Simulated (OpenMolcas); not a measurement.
# Pt²⁺ among point charges: CASSCF and CASPT2 levels and susceptibility

Aim: the splitting of the states of Pt²⁺ in the field of 8 point charges, its lowest levels with spin-orbit coupling and its magnetic susceptibility.

Program: OpenMolcas 26.06. Level of theory: state-averaged CASSCF and CASPT2, spin-orbit coupling by RASSI with atomic mean-field integrals. These are calculated values, not measurements, unless marked.

### Step 1. The system

```
Species                           : Pt²⁺ (platinum, Z = 78, 76 electrons)
Basis                             : ANO-RCC-VTZP [8s7p5d3f1g], 84 functions
Scalar Hamiltonian                : DKH2, point nucleus
Inactive shells                   : 1s 2s 2p 3s 3p 3d 4s 4p 4d 4f 5s 5p
Active space                      : 8 electrons in 5 orbitals (5d)
Some configurations of this space : 5d8
Orbitals                          : optimised for each spin and parity, averaged over all roots
```

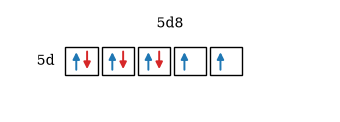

The shells outside the core, filled by Hund's rule for the drawing.

The ion sits among 8 point charges of -1.2 e arranged as a cube (Oh), 2 Å from the ion.

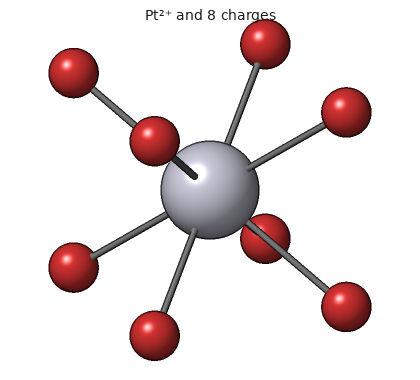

The ion and the point charges (red).

The work runs as a chain of OpenMolcas steps in one folder; each step below is one input file. Labels, J, g values, rates, χT and fits are worked out afterwards by a script from the matrices that RASSI stores. The input lists half of the charges; inversion (Group=XYZ) makes the rest.

### Step 2. Basis and integrals

Input file a.inp:

```
&GATEWAY
Coord
1

Pt 0.0 0.0 0.0
Basis=ANO-RCC-VTZP
Group=XYZ
NoMove
AngMom=0.0 0.0 0.0
AMFI
XField
4 Angstrom 0
1.154701 1.154701 1.154701 -1.200000
1.154701 1.154701 -1.154701 -1.200000
1.154701 -1.154701 1.154701 -1.200000
1.154701 -1.154701 -1.154701 -1.200000
&SEWARD
```

Output:

```text
Basis set label: PT.ANO-RCC...8S7P5D3F1G.

      Electronic valence basis set:
      ------------------
      Associated Effective Charge  78.000000 au
      Associated Actual Charge     78.000000 au
      Nuclear Model: Point charge

      Shell  nPrim  nBasis  Cartesian Spherical Contaminant
         s      24       8        X
         p      21       7        X
         d      15       5                 X
         f      11       3                 X
         g       4       1                 X
                  Relativistic Douglas-Kroll-Hess integrals:
                    - DKH order of Hamiltonian: 2
                    - DKH order of Properties : 0
                  Atomic mean-field integrals
```

### Step 3. Reference wave functions, triplets of even parity, 10 roots

Input file a.inp:

```
&RASSCF
FileOrb=start.orb
Symmetry=1
Spin=3
nActEl=8 0 0
Inactive=15 19
Ras2=5 0
CIRoot=10 10 1
SDav=10
CIMx=300
Iter=120 100
PrWF=0.3
OrbListing=Nothing
MaxOrb=0
>>> COPY $Project.JobIph JOB001
```

start.orb holds the contracted functions of the basis, ordered by shell, or the orbitals of the step before.

Output (excerpt; [...] marks lines left out):

```text
[...]
      Number of active orbitals                  5
[...]
      Spin quantum number                      1.0
[...]
      Active orbitals                            5   0
[...]
      Number of CSFs                            10
      Number of root(s) required                10
[...]
      Convergence after 10 iterations
[...]
      Natural orbitals and occupation numbers for root  1
      sym 1:   1.015043   1.984957   2.000000   1.015043   1.984957
      Natural orbitals and occupation numbers for root  2
      sym 1:   1.070352   1.070352   2.000000   1.929648   1.929648
      Natural orbitals and occupation numbers for root  3
      sym 1:   1.021383   1.021383   2.000000   1.978617   1.978617
::    RASSCF root number  1 Total energy: -18400.15882011
::    RASSCF root number  2 Total energy: -18400.15882011
::    RASSCF root number  3 Total energy: -18400.15882011
[...]
::    RASSCF root number  7 Total energy: -18400.09432089
::    RASSCF root number  8 Total energy: -18400.07581205
::    RASSCF root number  9 Total energy: -18400.07581205
::    RASSCF root number 10 Total energy: -18400.07581205
```

### Step 4. Reference wave functions, singlets of even parity, 15 roots

Input file a.inp:

```
&RASSCF
FileOrb=start.orb
Symmetry=1
Spin=1
nActEl=8 0 0
Inactive=15 19
Ras2=5 0
CIRoot=15 15 1
SDav=15
CIMx=300
Iter=120 100
PrWF=0.3
OrbListing=Nothing
MaxOrb=0
>>> COPY $Project.JobIph JOB002
```

Output (excerpt; [...] marks lines left out):

```text
[...]
      Number of active orbitals                  5
[...]
      Spin quantum number                      0.0
[...]
      Active orbitals                            5   0
[...]
      Number of CSFs                            15
      Number of root(s) required                15
[...]
      Convergence after  8 iterations
[...]
      Natural orbitals and occupation numbers for root  1
      sym 1:   1.141060   1.134132   2.000000   1.860840   1.863969
      Natural orbitals and occupation numbers for root  2
      sym 1:   1.099172   1.884687   1.999981   1.156584   1.859576
      Natural orbitals and occupation numbers for root  3
      sym 1:   1.120232   1.135175   1.869030   1.875565   1.999999
::    RASSCF root number  1 Total energy: -18400.10139538
::    RASSCF root number  2 Total energy: -18400.10139538
::    RASSCF root number  3 Total energy: -18400.10139538
[...]
::    RASSCF root number 12 Total energy: -18400.05188867
::    RASSCF root number 13 Total energy: -18400.03203797
::    RASSCF root number 14 Total energy: -18400.03203797
::    RASSCF root number 15 Total energy: -18399.93386067
```

### Step 5. State interaction with spin-orbit coupling

Input file a.inp:

```
&RASSI
NrOfJobIphs=2 10 15
1 2 3 4 5 6 7 8 9 10
1 2 3 4 5 6 7 8 9 10 11 12 13 14 15
IphNames
JOB001
JOB002
EJob
SpinOrbit
DIPRint=1.0
SOCoupling=1000.0
Subsets=2
Property=9
'ANGMOM' 1 'ANGMOM' 2 'ANGMOM' 3 'MLTPL  1' 1 'MLTPL  1' 2 'MLTPL  1' 3
'AMFI' 1 'AMFI' 2 'AMFI' 3
SOProperty=3
'ANGMOM' 1 'ANGMOM' 2 'ANGMOM' 3
```

Output:

```text
SPIN-FREE ENERGIES:
  (Shifted by EMIN (a.u.) =     -18400.1588201056)

 SF State       Relative EMIN(au)   Rel lowest level(eV)    D:o, cm**(-1)      L_eff

     1             0.0000000000        0.0000000000              0.0000         3.0
     2             0.0000000000        0.0000000000              0.0000         3.0
     3             0.0000000000        0.0000000000              0.0000         3.0
     4             0.0294042394        0.8001301154           6453.4846         3.0
     5             0.0294042394        0.8001301154           6453.4846         3.0
     6             0.0294042394        0.8001301154           6453.4846         3.0
    11             0.0574247284        1.5626064639          12603.2711         2.5
    12             0.0574247284        1.5626064639          12603.2711         2.5
    13             0.0574247284        1.5626064639          12603.2711         2.5
    14             0.0619249395        1.6850634480          13590.9533         2.9
    15             0.0619249395        1.6850634480          13590.9533         2.9
     7             0.0644992112        1.7551129495          14155.9406         3.0
     9             0.0830080551        2.2587642496          18218.1623         1.1
    10             0.0830080551        2.2587642496          18218.1623         1.1
     8             0.0830080551        2.2587642496          18218.1623         1.1
    16             0.0961201181        2.6155616607          21095.9275         3.6
    17             0.0961201181        2.6155616607          21095.9275         3.6
    18             0.0961201181        2.6155616607          21095.9275         3.6
    19             0.1063865402        2.8949252364          23349.1467         3.8
    20             0.1069314366        2.9097526222          23468.7376         4.0
    21             0.1069314366        2.9097526222          23468.7376         4.0
    22             0.1069314366        2.9097526222          23468.7376         4.0
    23             0.1267821359        3.4499176679          27825.4625         3.4
    24             0.1267821359        3.4499176679          27825.4625         3.4
    25             0.2249594325        6.1214580067          49372.8885         0.7
     Dipole printing threshold changed to   1.00000000E+00
Eigenvalues of complex Hamiltonian:
   -----------------------------------
  (Shifted by EMIN (a.u.) =     -18400.1588201056)

 SO State       Relative EMIN(au)   Rel lowest level(eV)    D:o, cm**(-1)     J-value

     1            -0.0339444578        0.0000000000              0.0000         3.1
     2            -0.0264245346        0.2046275351           1650.4324         3.0
     3            -0.0264245346        0.2046275351           1650.4324         2.7
     4            -0.0264245346        0.2046275351           1650.4324         3.6
     5            -0.0191318805        0.4030707630           3250.9849         3.4
     6            -0.0191318805        0.4030707628           3250.9849         2.7
     7            -0.0048153384        0.7926437199           6393.1027         2.8
     8            -0.0048153384        0.7926437198           6393.1027         3.2
     9            -0.0048153384        0.7926437197           6393.1027         2.8
    10             0.0108939546        1.2201153585           9840.8940         2.1
    11             0.0108939546        1.2201153586           9840.8940         1.9
    12             0.0108939546        1.2201153585           9840.8940         2.1
    13             0.0298797833        1.7367460770          14007.8018         1.6
    14             0.0298797833        1.7367460773          14007.8018         2.0
    15             0.0318058064        1.7891558352          14430.5150         2.2
    16             0.0318058064        1.7891558352          14430.5150         2.4
    17             0.0318058064        1.7891558353          14430.5150         2.6
    18             0.0400358306        2.0131062042          16236.7965         2.4
    19             0.0476074529        2.2191405428          17898.5756         2.3
    20             0.0476074529        2.2191405430          17898.5756         2.3
    21             0.0476074529        2.2191405424          17898.5755         2.2
    22             0.0539767336        2.3924574981          19296.4711         2.0
    23             0.0539767336        2.3924574983          19296.4711         1.2
    24             0.0805826506        3.1164413841          25135.7949         1.8
    25             0.0805826506        3.1164413840          25135.7949         1.4
    26             0.0805826506        3.1164413842          25135.7949         1.7
    27             0.0819721735        3.1542522266          25440.7599         0.7
    28             0.0888101706        3.3403236083          26941.5268         2.8
    29             0.0888101707        3.3403236095          26941.5268         3.0
    30             0.0888101706        3.3403236086          26941.5268         2.8
    31             0.0927745711        3.4482004398          27811.6122         0.9
    32             0.0927745711        3.4482004398          27811.6122         1.0
    33             0.0927745711        3.4482004398          27811.6122         0.8
    34             0.0950026799        3.5088303703          28300.6255         2.6
    35             0.0950026799        3.5088303709          28300.6255         2.5
    36             0.1105562970        3.9320658528          31714.2499         3.7
    37             0.1105562970        3.9320658527          31714.2499         3.1
    38             0.1105562970        3.9320658528          31714.2499         2.6
    39             0.1133049002        4.0068591545          32317.4986         3.0
    40             0.1180090531        4.1348656780          33349.9408         1.9
    41             0.1180090531        4.1348656786          33349.9408         2.1
Weights of the five most important spin-orbit-free states for each spin-orbit state.

 SO State  Total energy (au)           Spin-free states, spin, and weights
 -------------------------------------------------------------------------------------------------------
    1        -0.033944       1 1.0  0.3246    3 1.0  0.3246    2 1.0  0.3246   19 0.0  0.0241   10 1.0  0.0007
    2        -0.026425       3 1.0  0.3823    2 1.0  0.3365    1 1.0  0.1013    5 1.0  0.0734    4 1.0  0.0680
    3        -0.026425       3 1.0  0.3681    1 1.0  0.3509    2 1.0  0.1011    6 1.0  0.0694    5 1.0  0.0666
    4        -0.026425       2 1.0  0.3825    1 1.0  0.3679    6 1.0  0.0721    3 1.0  0.0697    4 1.0  0.0679
    5        -0.019132       3 1.0  0.2806    1 1.0  0.2643    6 1.0  0.2011    4 1.0  0.1154    5 1.0  0.0723
    6        -0.019132       2 1.0  0.3577    5 1.0  0.1868    4 1.0  0.1438    1 1.0  0.1101    3 1.0  0.0938
    7        -0.004815       3 1.0  0.2519    2 1.0  0.2469    6 1.0  0.1498    5 1.0  0.1368    7 1.0  0.0874
    8        -0.004815       3 1.0  0.2663    1 1.0  0.2519    5 1.0  0.1657    4 1.0  0.1342    7 1.0  0.0874
    9        -0.004815       2 1.0  0.2713    1 1.0  0.2469    4 1.0  0.1523    6 1.0  0.1502    7 1.0  0.0874
   10         0.010894      12 0.0  0.2002   13 0.0  0.1499    6 1.0  0.1422    5 1.0  0.1406    3 1.0  0.0800
   11         0.010894      13 0.0  0.1785   12 0.0  0.1582    4 1.0  0.1429    5 1.0  0.1400    3 1.0  0.0843
   12         0.010894      11 0.0  0.3238    6 1.0  0.1407    4 1.0  0.1399    2 1.0  0.0874    1 1.0  0.0769
```

Time for these steps: 6.6 s (1 thread, shared host).

Spin-free states, with their symmetry labels:

```csv
state,degeneracy,E (cm-1),free-ion L (%)
3T1,3,0,F (97)
3T2,3,6453,F (100)
1T2,3,12603,D (79)
1E,2,13591,D (63)
3A2,1,14156,F (100)
3T1,3,18218,P (97)
1T2,3,21096,G (79)
1A1,1,23349,G (94)
1T1,3,23469,G (100)
1E,2,27825,G (63)
1A1,1,49373,S (94)
```

With spin-orbit coupling:

```
E (cm-1)  Degeneracy  Label  2S+1
     0.0           1     A1     3
    1650           3     T1     3
    3251           2      E     3
    6393           3     T2     3
    9841           3     T2     3
   14008           2      E     3
   14431           3     T1     3
   16237           1     A2     3
   17899           3     T2     3
   19296           2      E     3
   25136           3     T2     3
   25441           1     A1     3
   26942           3     T2     1
   27812           3     T1     3
   28301           2      E     1
   31714           3     T1     1
   32317           1     A1     1
   33350           3     T2     1
   38482           2      E     1
   60648           1     A1     1
```

Powder χT (cm³ K/mol): 0.01 at 2 K, 0.02 at 5 K, 0.03 at 10 K, 0.06 at 20 K, 0.16 at 50 K, 0.32 at 100 K, 0.49 at 150 K, 0.65 at 200 K, 0.81 at 250 K, 0.97 at 300 K.

A ligand-field fit to the states below 45000 cm-1 gives 10Dq = -7222 cm-1, B = 846 cm-1 and C = 3471 cm-1 (C/B = 4.10), with a deviation of 207 cm-1.

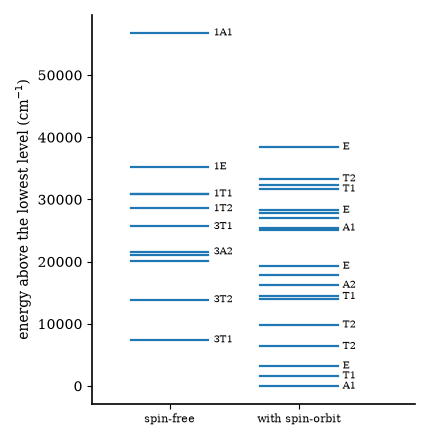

The states in the field without (left) and with (right) spin-orbit coupling.

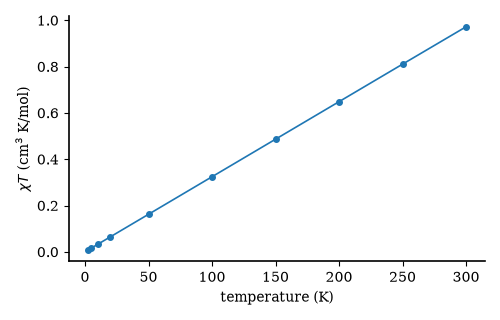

χT against temperature.

Orbitals of the lowest block (energies include the constant potential of the surroundings):

```csv
shell,space,energy (hartree),mean occupation,⟨r²⟩ (bohr²)
1s,inactive,-2888.5013,2.000,0.000375
2s,inactive,-511.9013,2.000,0.00612
2p,inactive,-445.6675,6.000,0.00512
3s,inactive,-121.3978,2.000,0.0398
3p,inactive,-101.6494,6.000,0.0407
3d,inactive,-79.1433,10.000,0.0340
4s,inactive,-26.0372,2.000,0.195
4p,inactive,-19.4088,6.000,0.220
4d,inactive,-10.9820,10.000,0.253
4f,inactive,-1.6218,14.000,0.318
5s,inactive,-2.6604,2.000,1.05
5p,inactive,-0.8166,6.000,1.38
5d,RAS2,,8.000,2.89
```

### Step 6. CASPT2: IPEA 0.25, imaginary shift 0.1 (closed shells correlated: 5s 5p)

Input file a.inp:

```
>>> COPY JOB001 $Project.JobIph
&CASPT2
Multistate=10 1 2 3 4 5 6 7 8 9 10
NoMult
Frozen=14 16
IPEA=0.25
Imaginary=0.1
MaxIter=60
WThr=0.0 0.3 0.05
PrWF=0.5
NoMix
>>> COPY JOB002 $Project.JobIph
&CASPT2
Multistate=15 1 2 3 4 5 6 7 8 9 10 11 12 13 14 15
NoMult
Frozen=14 16
IPEA=0.25
Imaginary=0.1
MaxIter=60
WThr=0.0 0.3 0.05
PrWF=0.5
NoMix
```

Output (excerpt; [...] marks lines left out):

```text
[...]
      Active orbitals                            5   0
[...]
      E2 (Variational):          -0.4392554294
      Total energy:          -18400.5980755350
[...]
::    CASPT2 Root  1     Total energy: -18400.59807554
::    CASPT2 Root  2     Total energy: -18400.59875332
[...]
::    CASPT2 Root 12     Total energy: -18400.50287909
::    CASPT2 Root 13     Total energy: -18400.48108195
::    CASPT2 Root 14     Total energy: -18400.48112337
::    CASPT2 Root 15     Total energy: -18400.40340084
```

This run took 4.9 s in all on 1 thread, shared host.

SS-CASPT2: lowest energy less the reference's lowest, -0.4395 hartree; reference weights 0.916 to 0.927.

States without spin-orbit coupling:

```csv
state,degeneracy,E (cm-1),free-ion L (%)
3T1,3,0,F (97)
3T2,3,6885,F (100)
1T2,3,9821,D (79)
1E,2,10876,D (63)
3T1,3,14802,P (97)
3A2,1,15397,F (100)
1T2,3,18201,G (79)
1A1,1,19356,G (94)
1T1,3,20901,G (100)
1E,2,25736,G (63)
1A1,1,42789,S (94)
```

With spin-orbit coupling:

```csv
E (cm-1),Degeneracy,Label,2S+1
0,1,A1,3
1760,3,T1,3
3370,2,E,3
6610,3,T2,3
8550,3,T2,3
12140,2,E,1
14880,3,T1,3
16790,1,A2,3
17350,3,T2,3
18230,2,E,3
21760,1,A1,3
23350,3,T2,3
24540,3,T1,3
24880,3,T2,1
25850,2,E,1
28550,1,A1,1
29340,3,T1,1
32110,3,T2,3
36560,2,E,1
54570,1,A1,1
```

Powder χT (cm³ K/mol): 0.01 at 2 K, 0.02 at 5 K, 0.03 at 10 K, 0.06 at 20 K, 0.15 at 50 K, 0.30 at 100 K, 0.45 at 150 K, 0.61 at 200 K, 0.76 at 250 K, 0.91 at 300 K.

A ligand-field fit to the states below 45000 cm-1 gives 10Dq = -7739 cm-1, B = 612 cm-1 and C = 3061 cm-1 (C/B = 5.00), with a deviation of 309 cm-1.

### Step 7. The methods side by side

A. CASSCF
B. SS-CASPT2, IPEA 0.25, imaginary shift 0.1 (closed shells correlated: 5s 5p)

```csv
method,ground state,first state of that spin (cm-1),first gap with spin-orbit (cm-1),χT at 300 K
A,3T1,3T2 6453,1650.4,0.97
B,3T1,3T2 6885,1762.8,0.91
```

### Step 8. Summary of results

| quantity | value |
| --- | --- |
| method | SS-CASPT2, IPEA 0.25, imaginary shift 0.1 (closed shells correlated: 5s 5p) |
| spin-free ground state | 3T1, 3-fold in its orbital part |
| first state of the same spin within the active space | 3T2 at 6890 cm⁻¹ |
| lowest level | 1-fold A1 |
| next level | 1762.8 cm⁻¹ |
| χT at 300 K | 0.91 cm³ K/mol |
| effective moment at 300 K | 2.69 μB |

Cost by method:

```csv
method,time of its own steps,time with the reference
A. CASSCF,6.6 s,6.6 s
"B. SS-CASPT2, IPEA 0.25, imaginary shift 0.1, +5s 5p",4.9 s,12 s
```

Times are of one thread on a shared host.

What this shows: The spin-free ground state (3T1) comes to 97 % from free-ion F terms and keeps the highest spin of the shell. χT at 300 K is 0.91, against 1.00 cm³ K/mol for the spin alone, so spin-orbit coupling lowers it. A ligand-field fit to the states below 45000 cm-1 gives 10Dq = -7739 cm-1, B = 612 cm-1 and C = 3061 cm-1 (C/B = 5.00), with a deviation of 309 cm-1. CASPT2 does not keep the components of a term degenerate, and the means are used. The field of point charges can differ much from that of real complexes. This is an electrostatic model: the charges have no orbitals.
